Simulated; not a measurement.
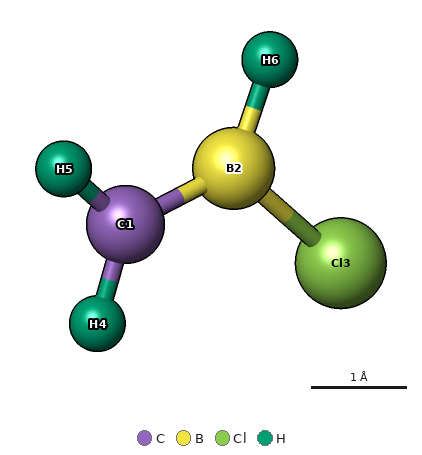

Fig. 1: The structure (ball-and-stick view, seen at a tilt; atoms are numbered from 1 in the order of the input). Bond lengths as drawn: B–C 1.44 Å, B–Cl 1.88 Å, B–H 1.21 Å and C–H 1.09 Å.

**Single-point calculation, with input and output: CH₃BCl (charge −1)**

The run: single-point calculation of CH₃BCl, charge −1. Method and program: RKS wB97M-V/def2-TZVPPD.

The geometry comes from this level: PBE0-D4/def2-TZVPD.

### Input
```yaml
crystal:
  periodic: [false, false, false]
  atoms:
    - {symbol: C, position_ang: [-0.466104, 0.075314, -0.663708]}
    - {symbol: B, position_ang: [0.491134, -0.088849, 0.393148]}
    - {symbol: Cl, position_ang: [0.003413, 0.067298, 2.200858]}
    - {symbol: H, position_ang: [-1.521935, 0.297194, -0.509921]}
    - {symbol: H, position_ang: [-0.176445, -0.016618, -1.711290]}
    - {symbol: H, position_ang: [1.669937, -0.334338, 0.290912]}
basis:
  gaussian: {orbitals: "def2-TZVPPD.json"}
total_charge: -1
hamiltonian: {xc: {name: wB97M-V}}
```

Machine: 2 threads of AMD EPYC, 31 GiB of memory available, shared host.

Launched with:
```bash
dft run in.yaml --threads 2 --pin off --events-out ev --progress --plain --max-ram 4352MiB
```

### Log
```
Functional definition: wB97M-V
  name "wB97M-V"
  cite "Mardirossian & Head-Gordon, J. Chem. Phys. 144, 214110 (2016) doi:10.1063/1.4952647"
  cite "Becke, J. Chem. Phys. 107, 8554 (1997) doi:10.1063/1.475007"
  cite "Vydrov & Van Voorhis, J. Chem. Phys. 133, 244103 (2010) doi:10.1063/1.3521275"
  # Of w^i u^j: cxij and so on, Table III.
  parameter omega = 0.3/bohr
  parameter cx = 0.15
  parameter cx01 = 1.007
  parameter cx10 = 0.259
  parameter css00 = 0.443
  parameter css04 = -1.437
  parameter css10 = -4.535
  parameter css20 = -3.390
  parameter css43 = 4.278
  parameter cos00 = 1.000
  parameter cos10 = 1.358
  parameter cos20 = 2.924
  parameter cos21 = -8.812
  parameter cos60 = -1.390
  parameter cos61 = 9.142
  parameter b = 6.0
  parameter c = 0.01
  gx(w, u) = 1 - cx + cx01*u + cx10*w
  gss(w, u) = css00 + css04*u^4 + css10*w + css20*w^2 + css43*w^4*u^3
  gos(w, u) = cos00 + cos10*w + (cos20 + cos21*u)*w^2 + (cos60 + cos61*u)*w^6
  exchange = spin_sum(e_x_unif_sr(omega)*gx(b97_w, b97_u_x)) + cx*exact_x_sr(omega) + exact_x_lr(omega)
  correlation = spin_sum(e_c_pw_mod_same_spin*gss(b97_w, b97_u_same))
      + integral(e_c_pw_mod_opposite_spin*gos(b97_w_opposite, b97_u_opposite)) + vv10(b, c)
843 factors; their error is unknown
242 factors; integrals over basis functions are off by at most 3.9e-5 eV
mean field evaluation 1: about -14283.0266 eV, gradient 3.3e1 eV
mean field evaluation 2: about -14283.5135 eV, gradient 3.1e1 eV
mean field evaluation 4: about -14285.8276 eV, gradient 9.2e-1 eV
mean field evaluation 8: about -14285.8366 eV, gradient 2.8e-2 eV
mean field evaluation 16: about -14285.8472 eV, gradient 2.8e-5 eV
mean field -14285.84718528 eV, -524.9952007641 hartree, gradient 2.8e-5 eV, S^2 0.000000; 0 other end points of the search recorded, 0 dependent functions left out
reference -14285.84724690 eV, -524.9952030284 hartree; 16, 16 occupied and 160, 160 virtual orbitals, 843 factors
Total energy: -14285.84724690 eV, -524.9952030284 hartree
```

### Results in brief

```csv
quantity,value
outcome,converged
total energy,−14285.8472 eV
SCF solution under orbital rotations,stable
wall time,3.1 s (CPU time 6 s)
peak memory,0.41 GiB
```
